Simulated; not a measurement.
**HfS3: geometry relaxation (part 1 of 2)**

- system: HfS3 (P2₁/m, 8 atoms in the cell)
- method: DFT PBE, scalar-relativistic, plane waves, PAW, no spin polarisation

The structure derives from a Materials Project entry.

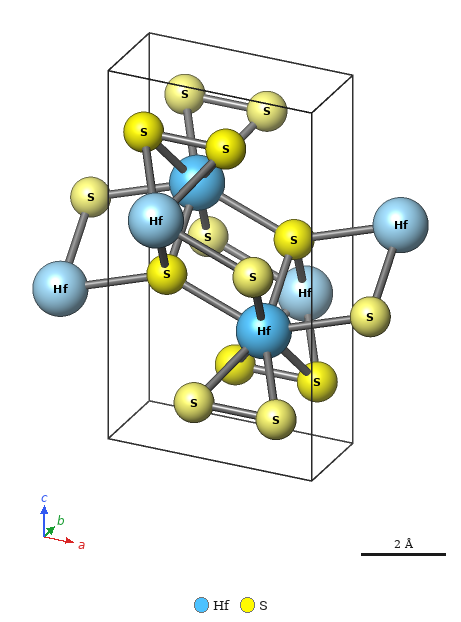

*The input geometry (ball-and-stick view of the cell of the calculation, seen slightly off an axis; neighbours outside the cell are drawn fainter).*

Near neighbours in the crystal (not all of them lie inside the picture): Hf has 8 S at 2.58 to 2.72 Å; S has 2 Hf at 2.59 Å and 1 S at 2.07 Å; S has 4 Hf at 2.58 to 2.72 Å.

**The input**
```yaml
crystal:
  lattice:
    - [5.1340115123, 0.0, 0.0]
    - [0.0, 3.59888445, 0.0]
    - [-1.205881944, 0.0, 9.0894540011]
  atoms:
    - { symbol: Hf, position: [0.28558485, 0.75, 0.65135954] }
    - { symbol: Hf, position: [0.71441515, 0.25, 0.34864046] }
    - { symbol: S, position: [0.87572904, 0.75, 0.17818478] }
    - { symbol: S, position: [0.12427096, 0.25, 0.82181522] }
    - { symbol: S, position: [0.23770236, 0.25, 0.44809899] }
    - { symbol: S, position: [0.76229764, 0.75, 0.55190101] }
    - { symbol: S, position: [0.52715722, 0.25, 0.82195145] }
    - { symbol: S, position: [0.47284278, 0.75, 0.17804855] }
basis:
  ecutwfc: 420
kpoints:
  mp_grid: { grid: [6, 8, 4] }
hamiltonian:
  xc: pbe
scf:
  occupations: { method: gaussian, width: 0.02 }
output:
  forces: true
  stress: true
  eigenvalues: true
relax:
  adjacent_minimum: "off"
  f_tol: 0.005
  max_steps: 80
  cell: { stress_tol: 0.05 }
```

Launched with:
```bash
dft run input.yaml --threads 2 --pin off --max-ram 5120MiB --backend cpu --events-out ev --progress --plain --runs-dir out
```

**Log**
```
Engine: dft, x86_64-unknown-linux-gnu
Pseudopotentials: kind: paw
Pseudopotential: Hf, paw, valence charge 26, recommended cutoff 420 eV (normal), Hf.paw
Pseudopotential: S, paw, valence charge 6, recommended cutoff 420 eV (normal), S.paw
Functional definition: PBE
  parameter kappa = 0.804
  parameter beta = 0.06672455060314922
  exchange = pbe_x(kappa = kappa, mu = beta*pi^2/3)
  correlation = pbe_c(beta = beta)
Crystal: 8 atoms, lattice volume = 167.943 Å³
Basis set: ecut = 420 eV, 3297 PW (Γ), exchange–correlation on 72×50×128 points (8 copies of the dense FFT grid, shifted against one another)
Bands: 53, of which v1, the nominal top of the filled ones, is band 44 counted from 1 (43 counted from 0)
Symmetry: 4 space group operations
Space group: P21/m (ITA 11), of the structure as read, at distance tolerance 5.5e-5 Å
k-points: 70 of 192
Non-local potential: Hf, projectors of the file, l = 0: 3, l = 1: 2, l = 2: 2, l = 3: 3
Non-local potential: S, projectors of the file, l = 0: 2, l = 1: 2, l = 2: 2
PAW form: soft (Blöchl's): semilocal exchange-correlation on the pseudo side does not see the compensation charge
PAW one-centre angular grid: Hf, 590 points (default); XC on 64 Gauss nodes
PAW one-centre angular grid: S, 110 points (default); XC on 64 Gauss nodes
Initial density: superposition of atomic densities (neutral atoms: chi_scale 0, normalization atom), corrected by the library's trained network
Initial wavefunctions: pseudopotential atomic-orbital guess
Functional: x = pbe(κ = 0.804, μ = 0.2195149727645171), c = pbe(β = 0.06672455060314922)
SCF iter   1: F=—  HF=-36864.560751 eV  |F-HF|=—  |Δ(HF+E_count)|=         —  Δρ=3.61e-3  dr2=3.45e-2  ethr=1.77e-3  ⟨swp⟩=6.2  Hψ=14544  notcnv=0  defer=4
preconditioner: auto → Resta (q_TF=auto, 2.450 Å⁻¹)  ε∞=5.5  [insulator: Δε(μ)=1.115 eV  Ē_g=11.504 eV  σ=0.020 eV  W_gap=1.00  n_scr=40 (ndim 8)  ℏωp=24.3 eV  f_vac=0.067  D(μ)=0.00/eV (n_scr^D=0)  ε∞_Penn≈5.5]
SCF iter   2: F=—  HF=-36864.558155 eV  |F-HF|=—  |Δ(HF+E_count)|=   2.60e-3  Δρ=1.95e-3  dr2=7.42e-3  ethr=3.92e-5  ⟨swp⟩=2.8  Hψ=6597  notcnv=0  defer=221
SCF iter   3: F=—  HF=-36864.560217 eV  |F-HF|=—  |Δ(HF+E_count)|=   2.06e-3  Δρ=4.54e-4  dr2=5.54e-4  ethr=8.44e-6  ⟨swp⟩=2.0  Hψ=5019  notcnv=0  defer=221
SCF iter   4: F=—  HF=-36864.560420 eV  |F-HF|=—  |Δ(HF+E_count)|=   2.03e-4  Δρ=1.61e-4  dr2=6.08e-5  ethr=6.30e-7  ⟨swp⟩=2.0  Hψ=6207  notcnv=0  defer=221
SCF iter   5: F=—  HF=-36864.560157 eV  |F-HF|=—  |Δ(HF+E_count)|=   2.63e-4  Δρ=8.92e-5  dr2=2.01e-5  ethr=6.90e-8  ⟨swp⟩=2.0  Hψ=6569  notcnv=0  defer=221
SCF iter   6: F=—  HF=-36864.560160 eV  |F-HF|=—  |Δ(HF+E_count)|=   3.09e-6  Δρ=3.60e-5  dr2=3.54e-6  ethr=2.28e-8  ⟨swp⟩=2.0  Hψ=5815  notcnv=0  defer=221
SCF iter   7: F=—  HF=-36864.560164 eV  |F-HF|=—  |Δ(HF+E_count)|=   3.68e-6  Δρ=8.72e-6  dr2=2.62e-7  ethr=4.02e-9  ⟨swp⟩=2.8  Hψ=6404  notcnv=0  defer=221
SCF iter   8: F=-36864.560164 eV  HF=-36864.560164 eV  |F-HF|=1.43e-9  |Δ(HF+E_count)|=   3.24e-7  Δρ=2.41e-6  dr2=1.87e-8  ethr=1.14e-10  ⟨swp⟩=9.9  Hψ=15258  notcnv=0
SCF 1 converged in 8 iterations: F = -36864.560164 eV  dr2 = 1.87e-8
  greatest PAW one-centre occupation: 0.998 electrons in one spin orbital (limit 2), on the Hf atom at site 1 (counted from 0), in its partial waves of l = 0
relax step   1: F+E_penalty+E_count = -36864.56016386 eV  Δ(F+E_penalty+E_count) = +0.000e0 eV  max|allowed force component| = 4.515e-1 eV/Å  Δτ_max = 0.0000 Å  P = +2.149 GPa  Ω = 167.943 Å³  (8 SCF iters, dr2 threshold 1.00e-7 eV, accepted)
Crystal: 8 atoms, lattice volume = 178.525 Å³
Basis set: ecut = 420 eV, 3459 PW (Γ), exchange–correlation on 72×50×128 points (8 copies of the dense FFT grid, shifted against one another)
Initial density: handed on by an earlier stage of this run
Initial wavefunctions: those handed on with the density
iter 1 solved again at ethr=5.62e-4 eV; its pass at ethr=3.10e-3 eV (dr2=4.94e-1 eV) is discarded
SCF iter   1: F=—  HF=-36864.694018 eV  |F-HF|=—  |Δ(HF+E_count)|=         —  Δρ=1.18e-2  dr2=4.97e-1  ethr=5.62e-4  ⟨swp⟩=1.6  Hψ=17539  notcnv=0
preconditioner: auto → Resta (q_TF=auto, 2.425 Å⁻¹)  ε∞=5.3  [insulator: Δε(μ)=1.275 eV  Ē_g=11.396 eV  σ=0.020 eV  W_gap=1.00  n_scr=44 (ndim 8)  ℏωp=23.6 eV  f_vac=0.128  D(μ)=0.00/eV (n_scr^D=0)  ε∞_Penn≈5.3]
SCF iter   2: F=—  HF=-36864.599916 eV  |F-HF|=—  |Δ(HF+E_count)|=   9.41e-2  Δρ=5.89e-3  dr2=6.28e-2  ethr=5.62e-4  ⟨swp⟩=3.1  Hψ=5841  notcnv=0
SCF iter   3: F=—  HF=-36864.587751 eV  |F-HF|=—  |Δ(HF+E_count)|=   1.22e-2  Δρ=1.88e-3  dr2=8.60e-3  ethr=7.14e-5  ⟨swp⟩=3.2  Hψ=7210  notcnv=0
SCF iter   4: F=—  HF=-36864.586912 eV  |F-HF|=—  |Δ(HF+E_count)|=   8.39e-4  Δρ=8.48e-4  dr2=1.64e-3  ethr=9.78e-6  ⟨swp⟩=2.3  Hψ=7405  notcnv=0
SCF iter   5: F=—  HF=-36864.586607 eV  |F-HF|=—  |Δ(HF+E_count)|=   3.05e-4  Δρ=3.33e-4  dr2=3.22e-4  ethr=1.86e-6  ⟨swp⟩=2.0  Hψ=6648  notcnv=0
SCF iter   6: F=—  HF=-36864.586711 eV  |F-HF|=—  |Δ(HF+E_count)|=   1.04e-4  Δρ=9.93e-5  dr2=3.11e-5  ethr=3.65e-7  ⟨swp⟩=2.0  Hψ=5653  notcnv=0
SCF iter   7: F=—  HF=-36864.586747 eV  |F-HF|=—  |Δ(HF+E_count)|=   3.62e-5  Δρ=1.98e-5  dr2=1.02e-6  ethr=3.54e-8  ⟨swp⟩=2.0  Hψ=6227  notcnv=0
SCF iter   8: F=-36864.586749 eV  HF=-36864.586749 eV  |F-HF|=7.28e-8  |Δ(HF+E_count)|=   1.89e-6  Δρ=6.27e-6  dr2=1.04e-7  ethr=9.09e-10  ⟨swp⟩=7.1  Hψ=15865  notcnv=0
SCF 2 converged in 8 iterations: F = -36864.586749 eV  dr2 = 1.04e-7
relax step   2: F+E_penalty+E_count = -36864.58674933 eV  Δ(F+E_penalty+E_count) = -2.659e-2 eV  max|allowed force component| = 2.133e-1 eV/Å  Δτ_max = 0.1268 Å  P = -0.287 GPa  Ω = 178.525 Å³  energy of the carried Pulay correction = -1.203e-3 eV  (8 SCF iters, dr2 threshold 8.00e-7 eV, accepted)
Crystal: 8 atoms, lattice volume = 178.042 Å³
Basis set: ecut = 420 eV, 3451 PW (Γ), exchange–correlation on 72×50×128 points (8 copies of the dense FFT grid, shifted against one another)
iter 1 solved again at ethr=1.51e-5 eV; its pass at ethr=3.10e-3 eV (dr2=1.33e-2 eV) is discarded
SCF iter   1: F=—  HF=-36864.610822 eV  |F-HF|=—  |Δ(HF+E_count)|=         —  Δρ=3.18e-3  dr2=1.36e-2  ethr=1.51e-5  ⟨swp⟩=2.6  Hψ=18113  notcnv=0
preconditioner: auto → Resta (q_TF=auto, 2.426 Å⁻¹)  ε∞=5.3  [insulator: Δε(μ)=1.124 eV  Ē_g=11.424 eV  σ=0.020 eV  W_gap=1.00  n_scr=44 (ndim 8)  ℏωp=23.6 eV  f_vac=0.116  D(μ)=0.00/eV (n_scr^D=0)  ε∞_Penn≈5.3]
SCF iter   2: F=—  HF=-36864.608260 eV  |F-HF|=—  |Δ(HF+E_count)|=   2.56e-3  Δρ=1.55e-3  dr2=2.45e-3  ethr=1.51e-5  ⟨swp⟩=3.2  Hψ=5929  notcnv=0
SCF iter   3: F=—  HF=-36864.607923 eV  |F-HF|=—  |Δ(HF+E_count)|=   3.37e-4  Δρ=3.21e-4  dr2=1.34e-4  ethr=2.78e-6  ⟨swp⟩=2.1  Hψ=5682  notcnv=0
SCF iter   4: F=—  HF=-36864.608065 eV  |F-HF|=—  |Δ(HF+E_count)|=   1.43e-4  Δρ=1.08e-4  dr2=2.63e-5  ethr=1.52e-7  ⟨swp⟩=2.0  Hψ=6787  notcnv=0
SCF iter   5: F=—  HF=-36864.608041 eV  |F-HF|=—  |Δ(HF+E_count)|=   2.40e-5  Δρ=4.99e-5  dr2=5.35e-6  ethr=2.99e-8  ⟨swp⟩=2.0  Hψ=6790  notcnv=0
SCF iter   6: F=-36864.608044 eV  HF=-36864.608043 eV  |F-HF|=3.09e-7  |Δ(HF+E_count)|=   1.95e-6  Δρ=1.41e-5  dr2=6.10e-7  ethr=9.09e-10  ⟨swp⟩=4.0  Hψ=15720  notcnv=0
SCF 3 converged in 6 iterations: F = -36864.608044 eV  dr2 = 6.10e-7
relax step   3: F+E_penalty+E_count = -36864.60804365 eV  Δ(F+E_penalty+E_count) = -2.129e-2 eV  max|allowed force component| = 4.381e-2 eV/Å  Δτ_max = 0.0314 Å  P = -0.338 GPa  Ω = 178.042 Å³  energy of the carried Pulay correction = -1.150e-3 eV  (6 SCF iters, dr2 threshold 8.00e-7 eV, accepted)
Crystal: 8 atoms, lattice volume = 180.563 Å³
Basis set: ecut = 420 eV, 3531 PW (Γ), exchange–correlation on 72×50×128 points (8 copies of the dense FFT grid, shifted against one another)
iter 1 solved again at ethr=5.10e-5 eV; its pass at ethr=3.10e-3 eV (dr2=4.49e-2 eV) is discarded
SCF iter   1: F=—  HF=-36864.623302 eV  |F-HF|=—  |Δ(HF+E_count)|=         —  Δρ=4.71e-3  dr2=4.43e-2  ethr=5.10e-5  ⟨swp⟩=2.6  Hψ=17731  notcnv=0
preconditioner: auto → Resta (q_TF=auto, 2.420 Å⁻¹)  ε∞=5.2  [insulator: Δε(μ)=1.140 eV  Ē_g=11.424 eV  σ=0.020 eV  W_gap=1.00  n_scr=44 (ndim 8)  ℏωp=23.4 eV  f_vac=0.135  D(μ)=0.00/eV (n_scr^D=0)  ε∞_Penn≈5.2]
SCF iter   2: F=—  HF=-36864.614570 eV  |F-HF|=—  |Δ(HF+E_count)|=   8.73e-3  Δρ=2.44e-3  dr2=8.07e-3  ethr=5.04e-5  ⟨swp⟩=3.1  Hψ=5797  notcnv=0
SCF iter   3: F=—  HF=-36864.613095 eV  |F-HF|=—  |Δ(HF+E_count)|=   1.48e-3  Δρ=5.34e-4  dr2=6.88e-4  ethr=9.17e-6  ⟨swp⟩=2.2  Hψ=5522  notcnv=0
SCF iter   4: F=—  HF=-36864.613152 eV  |F-HF|=—  |Δ(HF+E_count)|=   5.70e-5  Δρ=1.72e-4  dr2=9.38e-5  ethr=7.82e-7  ⟨swp⟩=2.0  Hψ=6568  notcnv=0
SCF iter   5: F=—  HF=-36864.613158 eV  |F-HF|=—  |Δ(HF+E_count)|=   5.66e-6  Δρ=1.07e-4  dr2=3.54e-5  ethr=1.07e-7  ⟨swp⟩=2.0  Hψ=6782  notcnv=0
SCF iter   6: F=—  HF=-36864.613154 eV  |F-HF|=—  |Δ(HF+E_count)|=   3.56e-6  Δρ=5.09e-5  dr2=6.52e-6  ethr=4.02e-8  ⟨swp⟩=2.0  Hψ=6784  notcnv=0
SCF iter   7: F=-36864.613160 eV  HF=-36864.613160 eV  |F-HF|=2.30e-7  |Δ(HF+E_count)|=   5.75e-6  Δρ=1.05e-5  dr2=2.96e-7  ethr=8.03e-10  ⟨swp⟩=5.1  Hψ=17574  notcnv=0
SCF 4 converged in 7 iterations: F = -36864.613160 eV  dr2 = 2.96e-7
relax step   4: F+E_penalty+E_count = -36864.61315997 eV  Δ(F+E_penalty+E_count) = -5.116e-3 eV  max|allowed force component| = 4.364e-2 eV/Å  Δτ_max = 0.0609 Å  P = +0.048 GPa  Ω = 180.563 Å³  energy of the carried Pulay correction = -1.427e-3 eV  (7 SCF iters, dr2 threshold 7.06e-7 eV, accepted)
Crystal: 8 atoms, lattice volume = 181.551 Å³
Basis set: ecut = 420 eV, 3567 PW (Γ), exchange–correlation on 72×50×128 points (8 copies of the dense FFT grid, shifted against one another)
iter 1 solved again at ethr=8.76e-6 eV; its pass at ethr=3.10e-3 eV (dr2=7.71e-3 eV) is discarded
SCF iter   1: F=—  HF=-36864.615220 eV  |F-HF|=—  |Δ(HF+E_count)|=         —  Δρ=1.96e-3  dr2=7.17e-3  ethr=8.76e-6  ⟨swp⟩=2.8  Hψ=16904  notcnv=0
preconditioner: auto → Resta (q_TF=auto, 2.418 Å⁻¹)  ε∞=5.2  [insulator: Δε(μ)=1.134 eV  Ē_g=11.425 eV  σ=0.020 eV  W_gap=1.00  n_scr=46 (ndim 8)  ℏωp=23.4 eV  f_vac=0.138  D(μ)=0.00/eV (n_scr^D=0)  ε∞_Penn≈5.2]
SCF iter   2: F=—  HF=-36864.613869 eV  |F-HF|=—  |Δ(HF+E_count)|=   1.35e-3  Δρ=1.00e-3  dr2=1.21e-3  ethr=8.15e-6  ⟨swp⟩=2.1  Hψ=5420  notcnv=0
SCF iter   3: F=—  HF=-36864.613695 eV  |F-HF|=—  |Δ(HF+E_count)|=   1.74e-4  Δρ=2.37e-4  dr2=1.31e-4  ethr=1.37e-6  ⟨swp⟩=2.0  Hψ=6307  notcnv=0
SCF iter   4: F=—  HF=-36864.613678 eV  |F-HF|=—  |Δ(HF+E_count)|=   1.69e-5  Δρ=1.07e-4  dr2=2.58e-5  ethr=1.49e-7  ⟨swp⟩=2.0  Hψ=6743  notcnv=0
SCF iter   5: F=—  HF=-36864.613704 eV  |F-HF|=—  |Δ(HF+E_count)|=   2.63e-5  Δρ=3.89e-5  dr2=5.23e-6  ethr=2.94e-8  ⟨swp⟩=2.0  Hψ=6692  notcnv=0
SCF iter   6: F=—  HF=-36864.613706 eV  |F-HF|=—  |Δ(HF+E_count)|=   2.22e-6  Δρ=1.46e-5  dr2=8.54e-7  ethr=5.95e-9  ⟨swp⟩=3.0  Hψ=6476  notcnv=0
SCF iter   7: F=-36864.613707 eV  HF=-36864.613707 eV  |F-HF|=3.85e-8  |Δ(HF+E_count)|=   6.95e-7  Δρ=3.45e-6  dr2=3.40e-8  ethr=1.35e-10  ⟨swp⟩=4.2  Hψ=16645  notcnv=0
SCF 5 converged in 7 iterations: F = -36864.613707 eV  dr2 = 3.40e-8
relax step   5: F+E_penalty+E_count = -36864.61370689 eV  Δ(F+E_penalty+E_count) = -5.469e-4 eV  max|allowed force component| = 1.276e-2 eV/Å  Δτ_max = 0.0230 Å  P = -0.010 GPa  Ω = 181.551 Å³  energy of the carried Pulay correction = -1.534e-3 eV  (7 SCF iters, dr2 threshold 1.19e-7 eV, accepted)
Crystal: 8 atoms, lattice volume = 182.015 Å³
Basis set: ecut = 420 eV, 3573 PW (Γ), exchange–correlation on 72×50×128 points (8 copies of the dense FFT grid, shifted against one another)
iter 1 solved again at ethr=2.25e-6 eV; its pass at ethr=3.10e-3 eV (dr2=1.98e-3 eV) is discarded
SCF iter   1: F=—  HF=-36864.614153 eV  |F-HF|=—  |Δ(HF+E_count)|=         —  Δρ=9.08e-4  dr2=1.89e-3  ethr=2.25e-6  ⟨swp⟩=2.0  Hψ=16764  notcnv=0
preconditioner: auto → Resta (q_TF=auto, 2.417 Å⁻¹)  ε∞=5.2  [insulator: Δε(μ)=1.133 eV  Ē_g=11.429 eV  σ=0.020 eV  W_gap=1.00  n_scr=46 (ndim 8)  ℏωp=23.4 eV  f_vac=0.141  D(μ)=0.00/eV (n_scr^D=0)  ε∞_Penn≈5.2]
SCF iter   2: F=—  HF=-36864.613814 eV  |F-HF|=—  |Δ(HF+E_count)|=   3.40e-4  Δρ=4.68e-4  dr2=2.76e-4  ethr=2.14e-6  ⟨swp⟩=2.0  Hψ=4746  notcnv=0
SCF iter   3: F=—  HF=-36864.613770 eV  |F-HF|=—  |Δ(HF+E_count)|=   4.36e-5  Δρ=1.27e-4  dr2=3.38e-5  ethr=3.13e-7  ⟨swp⟩=2.0  Hψ=5967  notcnv=0
SCF iter   4: F=—  HF=-36864.613741 eV  |F-HF|=—  |Δ(HF+E_count)|=   2.95e-5  Δρ=5.26e-5  dr2=6.28e-6  ethr=3.84e-8  ⟨swp⟩=2.0  Hψ=6747  notcnv=0
SCF iter   5: F=—  HF=-36864.613739 eV  |F-HF|=—  |Δ(HF+E_count)|=   1.27e-6  Δρ=2.05e-5  dr2=1.45e-6  ethr=7.14e-9  ⟨swp⟩=2.0  Hψ=6716  notcnv=0
SCF iter   6: F=—  HF=-36864.613740 eV  |F-HF|=—  |Δ(HF+E_count)|=   5.49e-7  Δρ=6.43e-6  dr2=1.76e-7  ethr=1.65e-9  ⟨swp⟩=2.0  Hψ=4956  notcnv=0
SCF iter   7: F=-36864.613740 eV  HF=-36864.613740 eV  |F-HF|=3.94e-9  |Δ(HF+E_count)|=   1.37e-7  Δρ=1.52e-6  dr2=6.49e-9  ethr=1.43e-11  ⟨swp⟩=4.8  Hψ=17754  notcnv=0
SCF 6 converged in 7 iterations: F = -36864.613740 eV  dr2 = 6.49e-9
relax step   6: F+E_penalty+E_count = -36864.61373996 eV  Δ(F+E_penalty+E_count) = -3.308e-5 eV  max|allowed force component| = 1.469e-2 eV/Å  Δτ_max = 0.0120 Å  P = +0.040 GPa  Ω = 182.015 Å³  energy of the carried Pulay correction = -1.584e-3 eV  (7 SCF iters, dr2 threshold 1.26e-8 eV, accepted)
Crystal: 8 atoms, lattice volume = 182.435 Å³
Basis set: ecut = 420 eV, 3579 PW (Γ), exchange–correlation on 72×50×128 points (8 copies of the dense FFT grid, shifted against one another)
iter 1 solved again at ethr=1.19e-6 eV; its pass at ethr=3.10e-3 eV (dr2=1.05e-3 eV) is discarded
SCF iter   1: F=—  HF=-36864.614010 eV  |F-HF|=—  |Δ(HF+E_count)|=         —  Δρ=7.22e-4  dr2=9.53e-4  ethr=1.19e-6  ⟨swp⟩=2.9  Hψ=16501  notcnv=0
preconditioner: auto → Resta (q_TF=auto, 2.416 Å⁻¹)  ε∞=5.2  [insulator: Δε(μ)=1.130 eV  Ē_g=11.427 eV  σ=0.020 eV  W_gap=1.00  n_scr=46 (ndim 8)  ℏωp=23.3 eV  f_vac=0.142  D(μ)=0.00/eV (n_scr^D=0)  ε∞_Penn≈5.2]
SCF iter   2: F=—  HF=-36864.613837 eV  |F-HF|=—  |Δ(HF+E_count)|=   1.73e-4  Δρ=3.66e-4  dr2=1.52e-4  ethr=1.08e-6  ⟨swp⟩=2.0  Hψ=4728  notcnv=0
SCF iter   3: F=—  HF=-36864.613818 eV  |F-HF|=—  |Δ(HF+E_count)|=   1.89e-5  Δρ=9.19e-5  dr2=1.72e-5  ethr=1.73e-7  ⟨swp⟩=2.0  Hψ=6002  notcnv=0
SCF iter   4: F=—  HF=-36864.613753 eV  |F-HF|=—  |Δ(HF+E_count)|=   6.57e-5  Δρ=4.18e-5  dr2=3.28e-6  ethr=1.96e-8  ⟨swp⟩=2.0  Hψ=6776  notcnv=0
SCF iter   5: F=—  HF=-36864.613752 eV  |F-HF|=—  |Δ(HF+E_count)|=   1.49e-7  Δρ=1.36e-5  dr2=5.71e-7  ethr=3.73e-9  ⟨swp⟩=2.0  Hψ=6223  notcnv=0
SCF iter   6: F=—  HF=-36864.613753 eV  |F-HF|=—  |Δ(HF+E_count)|=   2.80e-7  Δρ=4.70e-6  dr2=8.64e-8  ethr=6.49e-10  ⟨swp⟩=2.0  Hψ=5709  notcnv=0
SCF iter   7: F=-36864.613753 eV  HF=-36864.613753 eV  |F-HF|=4.55e-9  |Δ(HF+E_count)|=   7.01e-8  Δρ=1.23e-6  dr2=4.85e-9  ethr=2.46e-11  ⟨swp⟩=6.1  Hψ=16556  notcnv=0
SCF 7 converged in 7 iterations: F = -36864.613753 eV  dr2 = 4.85e-9
relax step   7: F+E_penalty+E_count = -36864.61375271 eV  Δ(F+E_penalty+E_count) = -1.274e-5 eV  max|allowed force component| = 6.178e-3 eV/Å  Δτ_max = 0.0074 Å  P = -0.020 GPa  Ω = 182.435 Å³  energy of the carried Pulay correction = -1.630e-3 eV  (7 SCF iters, dr2 threshold 2.17e-8 eV, accepted)
Crystal: 8 atoms, lattice volume = 182.414 Å³
Basis set: ecut = 420 eV, 3575 PW (Γ), exchange–correlation on 72×50×128 points (8 copies of the dense FFT grid, shifted against one another)
iter 1 solved again at ethr=1.79e-7 eV; its pass at ethr=3.10e-3 eV (dr2=1.58e-4 eV) is discarded
SCF iter   1: F=—  HF=-36864.613883 eV  |F-HF|=—  |Δ(HF+E_count)|=         —  Δρ=3.94e-4  dr2=1.49e-4  ethr=1.79e-7  ⟨swp⟩=2.7  Hψ=16091  notcnv=0
preconditioner: auto → Resta (q_TF=auto, 2.416 Å⁻¹)  ε∞=5.2  [insulator: Δε(μ)=1.127 eV  Ē_g=11.429 eV  σ=0.020 eV  W_gap=1.00  n_scr=46 (ndim 8)  ℏωp=23.3 eV  f_vac=0.142  D(μ)=0.00/eV (n_scr^D=0)  ε∞_Penn≈5.2]
SCF iter   2: F=—  HF=-36864.613860 eV  |F-HF|=—  |Δ(HF+E_count)|=   2.33e-5  Δρ=2.01e-4  dr2=3.12e-5  ethr=1.69e-7  ⟨swp⟩=1.5  Hψ=3983  notcnv=0
SCF iter   3: F=—  HF=-36864.613772 eV  |F-HF|=—  |Δ(HF+E_count)|=   8.80e-5  Δρ=2.95e-5  dr2=8.79e-7  ethr=3.55e-8  ⟨swp⟩=2.0  Hψ=5234  notcnv=0
SCF iter   4: F=—  HF=-36864.613771 eV  |F-HF|=—  |Δ(HF+E_count)|=   6.50e-7  Δρ=9.51e-6  dr2=1.90e-7  ethr=9.99e-10  ⟨swp⟩=2.0  Hψ=6790  notcnv=0
SCF iter   5: F=—  HF=-36864.613771 eV  |F-HF|=—  |Δ(HF+E_count)|=   1.40e-7  Δρ=4.08e-6  dr2=2.99e-8  ethr=2.16e-10  ⟨swp⟩=2.0  Hψ=6789  notcnv=0
SCF iter   6: F=—  HF=-36864.613771 eV  |F-HF|=—  |Δ(HF+E_count)|=   1.12e-8  Δρ=1.45e-6  dr2=4.49e-9  ethr=3.40e-11  ⟨swp⟩=2.0  Hψ=5997  notcnv=0
SCF iter   7: F=-36864.613771 eV  HF=-36864.613771 eV  |F-HF|=3.20e-10  |Δ(HF+E_count)|=   5.13e-9  Δρ=4.18e-7  dr2=4.72e-10  ethr=2.71e-12  ⟨swp⟩=4.4  Hψ=13437  notcnv=0
SCF 8 converged in 7 iterations: F = -36864.613771 eV  dr2 = 4.72e-10
relax step   8: F+E_penalty+E_count = -36864.61377127 eV  Δ(F+E_penalty+E_count) = -1.857e-5 eV  max|allowed force component| = 9.498e-4 eV/Å  Δτ_max = 0.0044 Å  P = +0.002 GPa  Ω = 182.414 Å³  energy of the carried Pulay correction = -1.627e-3 eV  (7 SCF iters, dr2 threshold 2.39e-9 eV, accepted)
Basis set: ecut = 420 eV, 3575 PW (Γ), exchange–correlation on 72×50×144 points (8 copies of the dense FFT grid, shifted against one another)
Initial wavefunctions: pseudopotential atomic-orbital guess (no wavefunctions were taken with the density)
iter 1 solved again at ethr=1.41e-7 eV; its pass at ethr=3.10e-3 eV (dr2=1.24e-4 eV) is discarded
```

A run of the PBE cell relaxation behind this (8 atoms in its input) took 98 s of wall time on 2 threads of Intel Xeon 6975P-C (Granite Rapids), with a peak memory of 0.8 GiB. The host was shared, and the program was a development build.
